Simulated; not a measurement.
# Si: one atom moved over a plane

The task, for Si: map the energy of atom 1 (Si) over a plane.

Computed with an electronic-structure code (DFT LDA, scalar-relativistic, plane waves, PAW, unless a step's input says otherwise).

## (1) The system as given

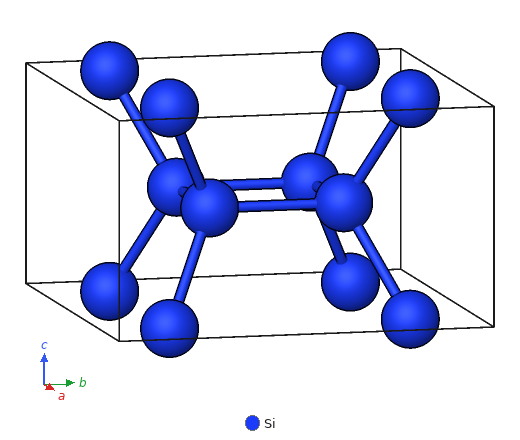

The starting structure, seen slightly off an axis (silicon blue). Atoms on the faces are drawn again on the opposite ones. The cell drawn here is the conventional one.

As a file:

```cif
data_structure
_symmetry_space_group_name_H-M 'I4/mmm'
_symmetry_Int_Tables_number 139
_cell_length_a 6.6509
_cell_length_b 6.6509
_cell_length_c 3.8448
_cell_angle_alpha 90.000
_cell_angle_beta 90.000
_cell_angle_gamma 90.000
_cell_volume 170.07
loop_
_atom_site_label
_atom_site_type_symbol
_atom_site_symmetry_multiplicity
_atom_site_Wyckoff_symbol
_atom_site_fract_x
_atom_site_fract_y
_atom_site_fract_z
_atom_site_occupancy
Si1 Si 8 h 0.67880 0.67880 0.50000 1
```

It goes back to an entry of the Materials Project, which need not be the stable form.

No relaxation comes first: the listed cell is the starting point.

## (2) The reference cell

Reference values: F = -2434.1265 eV; pressure -1.85 GPa; largest force 0.024 eV/Å; gap on the mesh 0.27 eV. It was computed beforehand with the settings of the runs below.

## (3) Next: one atom moved over a plane

Atom 1 (Si) is moved by p along (0.707, 0.707, 0.000) and q along (0.000, 0.000, 1.000) (Å), all else fixed; its images in the other cells move with it. Points alike by symmetry are run once.

## (4) At p = -0.600, q = -0.600

File input.yaml:

```yaml
crystal:
  lattice:
    - [-3.32544429, 3.32544429, 1.92238566]
    - [3.32544429, -3.32544429, 1.92238566]
    - [3.32544429, 3.32544429, -1.92238566]
  atoms:
    - { symbol: Si, position: [-0.0410456197, -0.0410456197, 0.2300209514] }
    - { symbol: Si, position: [0.82119894, 0.82119894, 0.64239788] }
    - { symbol: Si, position: [0.17880106, 0.82119894, 0.0] }
    - { symbol: Si, position: [0.82119894, 0.17880106, 0.0] }
basis:
  ecutwfc: 420
kpoints:
  mp_grid: { grid: [10, 10, 10] }
hamiltonian:
  xc: lda
scf:
  occupations: { method: gaussian, width: 0.03 }
output:
  forces: true
  stress: true
  eigenvalues: true
```

Started as:

```bash
$ dft run input.yaml --threads 1 --pin off --max-ram 2560MiB --backend cpu --events-out ev --progress --plain --runs-dir out
```

What it wrote (excerpt; [...] marks lines left out):

```text
Warning: RAYON_NUM_THREADS=1 ignored (pool sized by the plan → 1); use --threads N
[...]
Pseudopotentials: kind: paw
Pseudopotential: Si, paw, valence charge 4, recommended cutoff 420 eV (normal), Si.paw
Functional definition: SPW92
[...]
Crystal: 4 atoms, lattice volume = 85.035 Å³
Basis set: ecut = 420 eV, 1655 PW (Γ)
Bands: 12, of which v1, the nominal top of the filled ones, is band 8 counted from 1 (7 counted from 0)
Symmetry: 2 space group operations
Space group: Cm (ITA 8), of the structure as read, at distance tolerance 4.4e-5 Å
k-points: 282 of 1000 (time reversal used)
[...]
SCF iter   1: F=—  HF=-2432.068308 eV  |F-HF|=—  |Δ(HF+E_count)|=         —  Δρ=4.25e-3  dr2=2.05e-2  ethr=1.77e-3  ⟨swp⟩=6.6  Hψ=26460  notcnv=0
[...]
SCF iter   7: F=-2432.062277 eV  HF=-2432.062277 eV  |F-HF|=2.26e-9  |Δ(HF+E_count)|=   6.21e-8  Δρ=3.17e-6  dr2=2.31e-8  ethr=6.25e-10  ⟨swp⟩=6.0  Hψ=15150  notcnv=0
[...]
SCF converged after 7 iterations
Free energy (F): -2432.062277 eV
[...]
E sigma→0 (E₀):  -2432.061940 eV
Entropy (-TS):   -0.000674 eV (-0.169 meV/atom)
Fermi energy:    5.577122 eV
[...]
--- Forces (eV/Å), atoms counted from 1 ---
  atom   1  Si     3.07519642     3.07519642    -0.85671899
  atom   2  Si    -0.22814175    -0.22814175    -0.58397953
  atom   3  Si    -2.94704066     0.09999485     0.72033953
  atom   4  Si     0.09999485    -2.94704066     0.72033953
[...]
--- Stress (GPa, compression-positive) ---
        9.628559      -6.958057      -2.832696
       -6.958057       9.628559      -2.832696
       -2.832696      -2.832696      -3.111065
  P = ⅓ Tr σ = 5.3820 GPa (53.820 kbar)
--- Band table (eV; the first three rows and the last of 282) ---
  k-point 0: bands = ["-6.9325", "-1.6548", "-0.8294", "-0.2568", "0.7272", "3.6413", "4.8811", "5.4094", "6.3512", "7.2192", "7.2496", "8.1604"]
[...]
```

Wall time 56 s (1 thread of Intel Xeon at 2.50GHz (Skylake/Cascade Lake), shared host); peak memory 0.62 GiB.

## (5) p = -0.600, q = 0.000

input.yaml: that of step 4 with these lines changed.

```diff
@@ -6,3 +6,3 @@
   atoms:
-    - { symbol: Si, position: [-0.0410456197, -0.0410456197, 0.2300209514] }
+    - { symbol: Si, position: [0.1150104757, 0.1150104757, 0.2300209514] }
     - { symbol: Si, position: [0.82119894, 0.82119894, 0.64239788] }
@@ -22 +22,5 @@
   eigenvalues: true
+  write_density: true
+  write_potential: true
+  elf: true
+  volumetric_format: npy
```

Started as:

```bash
$ dft run input.yaml --threads 1 --pin off --max-ram 2560MiB --backend cpu --events-out ev --progress --plain --runs-dir out
```

What it wrote (excerpt; [...] marks lines left out):

```text
[...]
SCF converged after 7 iterations
Free energy (F): -2431.590993 eV
[...]
E sigma→0 (E₀):  -2431.590791 eV
Entropy (-TS):   -0.000406 eV (-0.101 meV/atom)
Fermi energy:    5.560541 eV
[...]
--- Forces (eV/Å), atoms counted from 1 ---
  atom   1  Si     5.60007033     5.60007033     0.00000000
  atom   2  Si    -1.03885125    -1.03885125     0.00000000
  atom   3  Si    -5.21679114     0.65557656     0.00000000
  atom   4  Si     0.65557656    -5.21679114     0.00000000
[...]
--- Stress (GPa, compression-positive) ---
       16.181049     -11.575949       0.000000
      -11.575949      16.181049       0.000000
       -0.000000      -0.000000      -6.354452
  P = ⅓ Tr σ = 8.6692 GPa (86.692 kbar)
--- Band table (eV; the first three rows and the last of 171) ---
  k-point 0: bands = ["-7.0574", "-1.4660", "-1.1090", "-0.3804", "0.8311", "3.7864", "4.4258", "5.1768", "6.2556", "7.0528", "7.5124", "8.3455"]
[...]
```

Run time: 43 s. Hardware: 1 thread of Intel Xeon at 2.50GHz (Skylake/Cascade Lake), shared host; peak memory 0.49 GiB.

Axes a, b and c in the maps are those of this run's conventional cell (a, b, c = 3.845, 9.406, 9.406 Å).

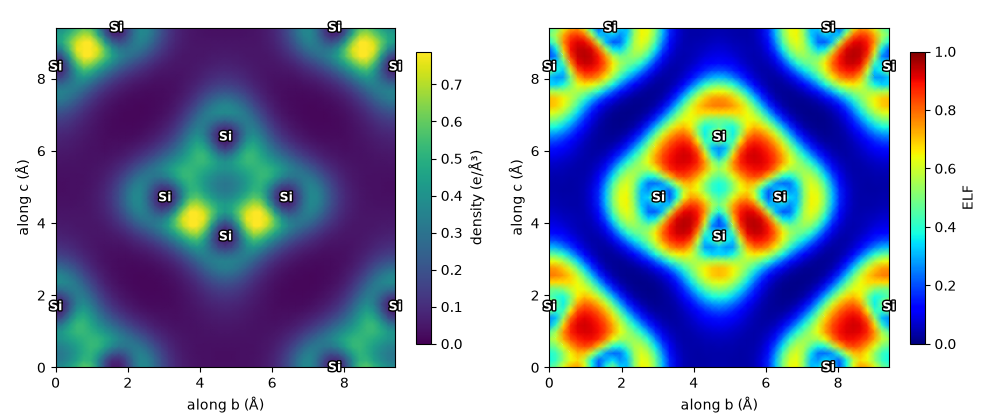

Density (left) and ELF (right) in a lattice plane of the grid's cell (edges 9.41 and 9.41 Å, at 0.000 of the third edge), which holds Si. Only atoms in the plane are labelled. Both are smooth fields of the valence electrons: close to the nuclei they are not physical.

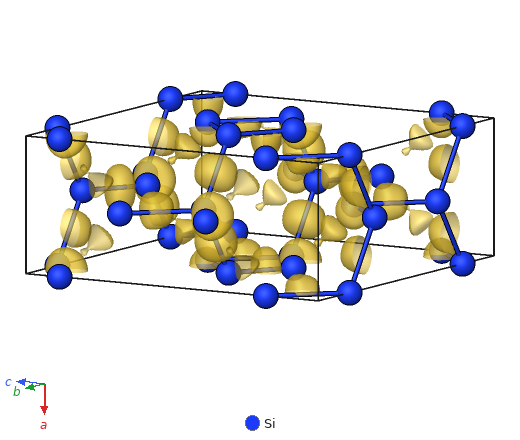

Surface of ELF = 0.85, drawn in one cell.

Outside the cores ELF peaks at 0.95 on the Si–Si line, 1.2 Å from Si.

## (6) Point p = 0.000, q = -0.600

input.yaml: that of step 5 with these lines changed.

```diff
@@ -6,3 +6,3 @@
   atoms:
-    - { symbol: Si, position: [0.1150104757, 0.1150104757, 0.2300209514] }
+    - { symbol: Si, position: [0.0227449646, 0.0227449646, 0.35760212] }
     - { symbol: Si, position: [0.82119894, 0.82119894, 0.64239788] }
@@ -22,5 +22 @@
   eigenvalues: true
-  write_density: true
-  write_potential: true
-  elf: true
-  volumetric_format: npy
```

Started as:

```bash
$ dft run input.yaml --threads 1 --pin off --max-ram 2560MiB --backend cpu --events-out ev --progress --plain --runs-dir out
```

What it wrote (excerpt; [...] marks lines left out):

```text
Warning: RAYON_NUM_THREADS=1 ignored (pool sized by the plan → 1); use --threads N
[...]
[... 3 set-up lines as earlier in the session ...]
[...]
Crystal: 4 atoms, lattice volume = 85.035 Å³
Basis set: ecut = 420 eV, 1655 PW (Γ)
Bands: 12, of which v1, the nominal top of the filled ones, is band 8 counted from 1 (7 counted from 0)
[... 2 set-up lines as earlier in the session ...]
k-points: 282 of 1000 (time reversal used)
[...]
SCF iter   1: F=—  HF=-2431.721996 eV  |F-HF|=—  |Δ(HF+E_count)|=         —  Δρ=4.09e-3  dr2=1.30e-2  ethr=1.77e-3  ⟨swp⟩=6.4  Hψ=26083  notcnv=0
[...]
SCF iter   7: F=-2431.718091 eV  HF=-2431.718091 eV  |F-HF|=5.55e-9  |Δ(HF+E_count)|=   1.53e-8  Δρ=4.79e-6  dr2=1.81e-8  ethr=6.25e-10  ⟨swp⟩=5.0  Hψ=15256  notcnv=0
[...]
SCF converged after 7 iterations
Free energy (F): -2431.718091 eV
[...]
E sigma→0 (E₀):  -2431.718002 eV
Entropy (-TS):   -0.000179 eV (-0.045 meV/atom)
Fermi energy:    5.708552 eV
[...]
--- Forces (eV/Å), atoms counted from 1 ---
  atom   1  Si    -4.79643903    -4.79643903     8.53587954
  atom   2  Si     4.46906820     4.46906820    -7.68772269
  atom   3  Si     0.40062679    -0.07324695    -0.42406820
  atom   4  Si    -0.07324695     0.40062679    -0.42406820
[...]
--- Stress (GPa, compression-positive) ---
        3.420858       6.923446     -10.680377
        6.923446       3.420858     -10.680377
      -10.680378     -10.680378      10.498432
  P = ⅓ Tr σ = 5.7800 GPa (57.800 kbar)
--- Band table (eV; the first three rows and the last of 282) ---
  k-point 0: bands = ["-6.5756", "-2.7309", "0.0237", "0.0774", "1.6249", "3.9535", "5.2160", "5.3386", "5.9451", "6.4491", "6.9270", "7.7581"]
[...]
```

Run time: 57 s. Hardware: 1 thread of Intel Xeon at 2.50GHz (Skylake/Cascade Lake), shared host; peak memory 0.62 GiB.

## (7) p = 0.600, q = -0.600

input.yaml: that of step 6 with these lines changed.

```diff
@@ -6,3 +6,3 @@
   atoms:
-    - { symbol: Si, position: [0.0227449646, 0.0227449646, 0.35760212] }
+    - { symbol: Si, position: [0.0865355489, 0.0865355489, 0.4851832886] }
     - { symbol: Si, position: [0.82119894, 0.82119894, 0.64239788] }
```

Started as:

```bash
$ dft run input.yaml --threads 1 --pin off --max-ram 2560MiB --backend cpu --events-out ev --progress --plain --runs-dir out
```

What it wrote (excerpt; [...] marks lines left out):

```text
Warning: RAYON_NUM_THREADS=1 ignored (pool sized by the plan → 1); use --threads N
[...]
[... 3 set-up lines as earlier in the session ...]
[...]
Crystal: 4 atoms, lattice volume = 85.035 Å³
Basis set: ecut = 420 eV, 1655 PW (Γ)
Bands: 12, of which v1, the nominal top of the filled ones, is band 8 counted from 1 (7 counted from 0)
[... 2 set-up lines as earlier in the session ...]
k-points: 282 of 1000 (time reversal used)
[...]
SCF iter   1: F=—  HF=-2422.938749 eV  |F-HF|=—  |Δ(HF+E_count)|=         —  Δρ=5.72e-3  dr2=2.27e-2  ethr=1.77e-3  ⟨swp⟩=7.0  Hψ=27258  notcnv=0
[...]
SCF iter   7: F=-2422.932864 eV  HF=-2422.932864 eV  |F-HF|=4.27e-9  |Δ(HF+E_count)|=   7.77e-8  Δρ=3.28e-6  dr2=1.66e-8  ethr=6.25e-10  ⟨swp⟩=6.1  Hψ=16569  notcnv=0
[...]
SCF converged after 7 iterations
Free energy (F): -2422.932864 eV
[...]
E sigma→0 (E₀):  -2422.932669 eV
Entropy (-TS):   -0.000391 eV (-0.098 meV/atom)
Fermi energy:    5.197752 eV
[...]
--- Forces (eV/Å), atoms counted from 1 ---
  atom   1  Si   -15.09618632   -15.09618632    35.94720221
  atom   2  Si    13.63347892    13.63347892   -35.24822246
  atom   3  Si     0.86963212     0.59308098    -0.34949645
  atom   4  Si     0.59308098     0.86963212    -0.34949645
[...]
--- Stress (GPa, compression-positive) ---
        6.472683      11.612104     -32.274775
       11.612104       6.472683     -32.274775
      -32.274775     -32.274775      81.423008
  P = ⅓ Tr σ = 31.4561 GPa (314.561 kbar)
--- Band table (eV; the first three rows and the last of 282) ---
  k-point 0: bands = ["-6.8990", "-3.2692", "-0.0526", "0.4780", "2.5018", "3.8754", "3.9518", "4.9702", "5.2781", "6.2554", "6.9159", "7.6955"]
[...]
```

Wall time 72 s (1 thread of Intel Xeon at 2.50GHz (Skylake/Cascade Lake), shared host); peak memory 0.62 GiB.

## (8) At p = 0.600, q = 0.000

input.yaml: that of step 7 with these lines changed.

```diff
@@ -6,3 +6,3 @@
   atoms:
-    - { symbol: Si, position: [0.0865355489, 0.0865355489, 0.4851832886] }
+    - { symbol: Si, position: [0.2425916443, 0.2425916443, 0.4851832886] }
     - { symbol: Si, position: [0.82119894, 0.82119894, 0.64239788] }
```

Started as:

```bash
$ dft run input.yaml --threads 1 --pin off --max-ram 2560MiB --backend cpu --events-out ev --progress --plain --runs-dir out
```

What it wrote (excerpt; [...] marks lines left out):

```text
[...]
SCF converged after 6 iterations
Free energy (F): -2431.939101 eV
[...]
E sigma→0 (E₀):  -2431.938868 eV
Entropy (-TS):   -0.000467 eV (-0.117 meV/atom)
Fermi energy:    5.702256 eV
[...]
--- Forces (eV/Å), atoms counted from 1 ---
  atom   1  Si    -4.24442057    -4.24442057     0.00000000
  atom   2  Si     2.63122895     2.63122895     0.00000000
  atom   3  Si     1.08509303     0.52812564     0.00000000
  atom   4  Si     0.52812564     1.08509303     0.00000000
[...]
--- Stress (GPa, compression-positive) ---
       -5.192961       0.262888       0.000000
        0.262888      -5.192961       0.000000
        0.000000      -0.000000      20.965156
  P = ⅓ Tr σ = 3.5264 GPa (35.264 kbar)
--- Band table (eV; the first three rows and the last of 171) ---
  k-point 0: bands = ["-6.6923", "-2.9171", "0.2715", "0.6761", "1.9811", "2.9906", "4.2333", "6.0680", "6.1538", "6.2339", "7.0765", "7.9122"]
[...]
```

Run time: 34 s. Hardware: 1 thread of Intel Xeon at 2.50GHz (Skylake/Cascade Lake), shared host; peak memory 0.49 GiB.

## (9) At p = -0.600, q = -0.300

input.yaml: that of step 8 with these lines changed.

```diff
@@ -6,3 +6,3 @@
   atoms:
-    - { symbol: Si, position: [0.2425916443, 0.2425916443, 0.4851832886] }
+    - { symbol: Si, position: [0.036982428, 0.036982428, 0.2300209514] }
     - { symbol: Si, position: [0.82119894, 0.82119894, 0.64239788] }
```

Started as:

```bash
$ dft run input.yaml --threads 1 --pin off --max-ram 2560MiB --backend cpu --events-out ev --progress --plain --runs-dir out
```

What it wrote (excerpt; [...] marks lines left out):

```text
Warning: RAYON_NUM_THREADS=1 ignored (pool sized by the plan → 1); use --threads N
[...]
[... 3 set-up lines as earlier in the session ...]
[...]
Crystal: 4 atoms, lattice volume = 85.035 Å³
Basis set: ecut = 420 eV, 1655 PW (Γ)
Bands: 12, of which v1, the nominal top of the filled ones, is band 8 counted from 1 (7 counted from 0)
[... 2 set-up lines as earlier in the session ...]
k-points: 282 of 1000 (time reversal used)
[...]
SCF iter   1: F=—  HF=-2431.758190 eV  |F-HF|=—  |Δ(HF+E_count)|=         —  Δρ=4.08e-3  dr2=1.80e-2  ethr=1.77e-3  ⟨swp⟩=6.7  Hψ=26501  notcnv=0
[...]
SCF iter   7: F=-2431.752952 eV  HF=-2431.752952 eV  |F-HF|=5.42e-8  |Δ(HF+E_count)|=   3.04e-7  Δρ=5.29e-6  dr2=8.85e-8  ethr=6.25e-10  ⟨swp⟩=3.5  Hψ=15156  notcnv=0
[...]
SCF converged after 7 iterations
Free energy (F): -2431.752952 eV
[...]
E sigma→0 (E₀):  -2431.752650 eV
Entropy (-TS):   -0.000604 eV (-0.151 meV/atom)
Fermi energy:    5.558487 eV
[...]
--- Forces (eV/Å), atoms counted from 1 ---
  atom   1  Si     4.88995447     4.88995447    -0.98505033
  atom   2  Si    -0.84861242    -0.84861242    -0.24841962
  atom   3  Si    -4.54889539     0.50754766     0.61672376
  atom   4  Si     0.50754766    -4.54889539     0.61672376
[...]
--- Stress (GPa, compression-positive) ---
       14.097311     -10.345906      -1.912529
      -10.345906      14.097311      -1.912529
       -1.912529      -1.912529      -5.256157
  P = ⅓ Tr σ = 7.6462 GPa (76.462 kbar)
--- Band table (eV; the first three rows and the last of 282) ---
  k-point 0: bands = ["-7.0221", "-1.5082", "-1.0338", "-0.3500", "0.7851", "3.7312", "4.5665", "5.2522", "6.2762", "7.1001", "7.4501", "8.2884"]
[...]
```

It took 60 s on 1 thread of Intel Xeon at 2.50GHz (Skylake/Cascade Lake), shared host; peak memory 0.62 GiB.

## (10) At p = -0.300, q = -0.600

input.yaml: that of step 9 with these lines changed.

```diff
@@ -6,3 +6,3 @@
   atoms:
-    - { symbol: Si, position: [0.036982428, 0.036982428, 0.2300209514] }
+    - { symbol: Si, position: [-0.0091503276, -0.0091503276, 0.2938115357] }
     - { symbol: Si, position: [0.82119894, 0.82119894, 0.64239788] }
@@ -22 +22,5 @@
   eigenvalues: true
+  write_density: true
+  write_potential: true
+  elf: true
+  volumetric_format: npy
```

Started as:

```bash
$ dft run input.yaml --threads 1 --pin off --max-ram 2560MiB --backend cpu --events-out ev --progress --plain --runs-dir out
```

What it wrote (excerpt; [...] marks lines left out):

```text
[...]
SCF converged after 7 iterations
Free energy (F): -2432.724923 eV
[...]
E sigma→0 (E₀):  -2432.724659 eV
Entropy (-TS):   -0.000529 eV (-0.132 meV/atom)
Fermi energy:    5.679375 eV
[...]
--- Forces (eV/Å), atoms counted from 1 ---
  atom   1  Si    -0.19719307    -0.19719307     2.72909270
  atom   2  Si     1.26240542     1.26240542    -2.62034031
  atom   3  Si    -0.75261902    -0.31258875    -0.05438063
  atom   4  Si    -0.31258875    -0.75261902    -0.05438063
[...]
--- Stress (GPa, compression-positive) ---
        3.946383       0.965111      -4.562721
        0.965111       3.946383      -4.562721
       -4.562721      -4.562721      -0.746786
  P = ⅓ Tr σ = 2.3820 GPa (23.820 kbar)
--- Band table (eV; the first three rows and the last of 282) ---
  k-point 0: bands = ["-6.6517", "-2.1831", "-0.3044", "-0.1332", "1.1378", "3.8166", "5.0384", "5.6956", "6.0818", "7.0389", "7.0439", "7.8276"]
[...]
```

Wall time 83 s (1 thread of Intel Xeon at 2.50GHz (Skylake/Cascade Lake), shared host); peak memory 0.61 GiB.

The maps below are laid out on this run's own conventional cell (a, b, c = 3.845, 9.406, 5.081 Å).

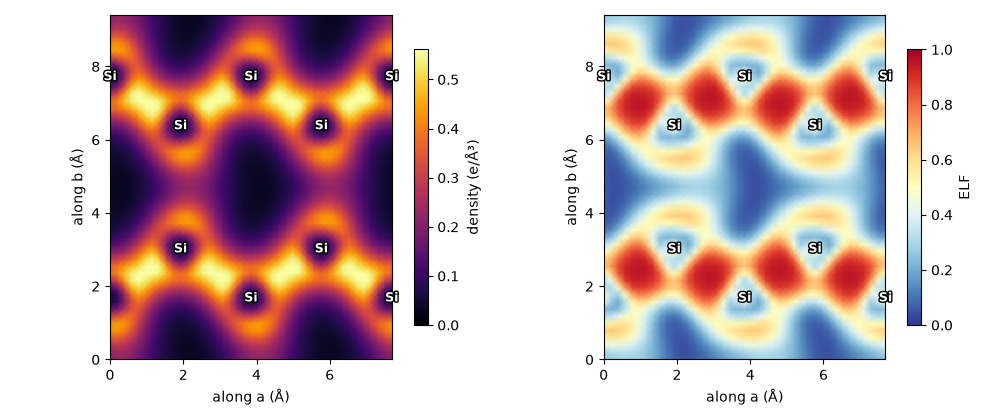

Density (left) and ELF (right) in a lattice plane of the grid's cell (edges 3.84 and 9.41 Å, at 0.000 of the third edge), which holds Si. Only atoms in the plane are labelled. Both are smooth fields of the valence electrons: close to the nuclei they are not physical.

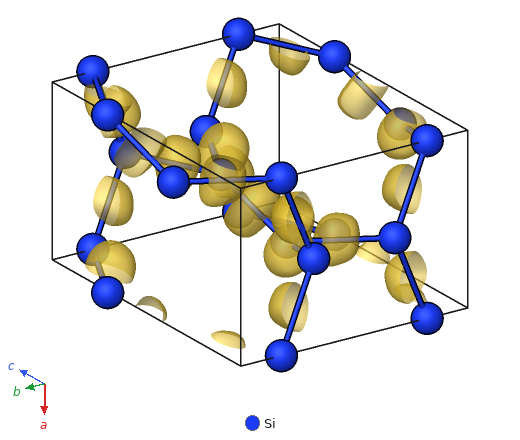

Surface of ELF = 0.85, drawn in one cell.

Maxima of ELF outside the ion cores: 0.95 on the Si–Si line, 1.0 Å from Si.

## (11) At p = -0.300, q = 0.000

input.yaml: that of step 10 with these lines changed.

```diff
@@ -6,3 +6,3 @@
   atoms:
-    - { symbol: Si, position: [-0.0091503276, -0.0091503276, 0.2938115357] }
+    - { symbol: Si, position: [0.1469057678, 0.1469057678, 0.2938115357] }
     - { symbol: Si, position: [0.82119894, 0.82119894, 0.64239788] }
@@ -22,5 +22 @@
   eigenvalues: true
-  write_density: true
-  write_potential: true
-  elf: true
-  volumetric_format: npy
```

Started as:

```bash
$ dft run input.yaml --threads 1 --pin off --max-ram 2560MiB --backend cpu --events-out ev --progress --plain --runs-dir out
```

What it wrote (excerpt; [...] marks lines left out):

```text
Warning: RAYON_NUM_THREADS=1 ignored (pool sized by the plan → 1); use --threads N
[...]
[... 3 set-up lines as earlier in the session ...]
[...]
Crystal: 4 atoms, lattice volume = 85.035 Å³
Basis set: ecut = 420 eV, 1655 PW (Γ)
Bands: 12, of which v1, the nominal top of the filled ones, is band 8 counted from 1 (7 counted from 0)
Symmetry: 4 space group operations
Space group: Fmm2 (ITA 42), of the structure as read, at distance tolerance 4.4e-5 Å
k-points: 171 of 1000 (time reversal used)
[...]
SCF iter   1: F=—  HF=-2433.461691 eV  |F-HF|=—  |Δ(HF+E_count)|=         —  Δρ=3.58e-3  dr2=1.04e-2  ethr=1.77e-3  ⟨swp⟩=6.5  Hψ=15587  notcnv=0
[...]
SCF iter   6: F=-2433.459179 eV  HF=-2433.459179 eV  |F-HF|=1.44e-8  |Δ(HF+E_count)|=   2.08e-8  Δρ=4.17e-6  dr2=4.26e-8  ethr=6.25e-10  ⟨swp⟩=5.8  Hψ=10384  notcnv=0
[...]
SCF converged after 6 iterations
Free energy (F): -2433.459179 eV
[...]
E sigma→0 (E₀):  -2433.459006 eV
Entropy (-TS):   -0.000346 eV (-0.086 meV/atom)
Fermi energy:    5.592498 eV
[...]
--- Forces (eV/Å), atoms counted from 1 ---
  atom   1  Si     3.12491394     3.12491394     0.00000000
  atom   2  Si    -1.08475840    -1.08475840     0.00000000
  atom   3  Si    -1.97433030    -0.06580439     0.00000000
  atom   4  Si    -0.06580439    -1.97433030     0.00000000
[...]
--- Stress (GPa, compression-positive) ---
        4.176497      -3.596783       0.000000
       -3.596783       4.176497       0.000000
        0.000000       0.000000      -5.122458
  P = ⅓ Tr σ = 1.0768 GPa (10.768 kbar)
--- Band table (eV; the first three rows and the last of 171) ---
  k-point 0: bands = ["-6.6420", "-1.7333", "-0.4482", "-0.2159", "1.2790", "3.9807", "4.6634", "5.0944", "6.3764", "7.1248", "7.5128", "8.0252"]
[...]
```

Run time: 33 s. Hardware: 1 thread of Intel Xeon at 2.50GHz (Skylake/Cascade Lake), shared host; peak memory 0.49 GiB.

(Continued in part 2 of 2.)
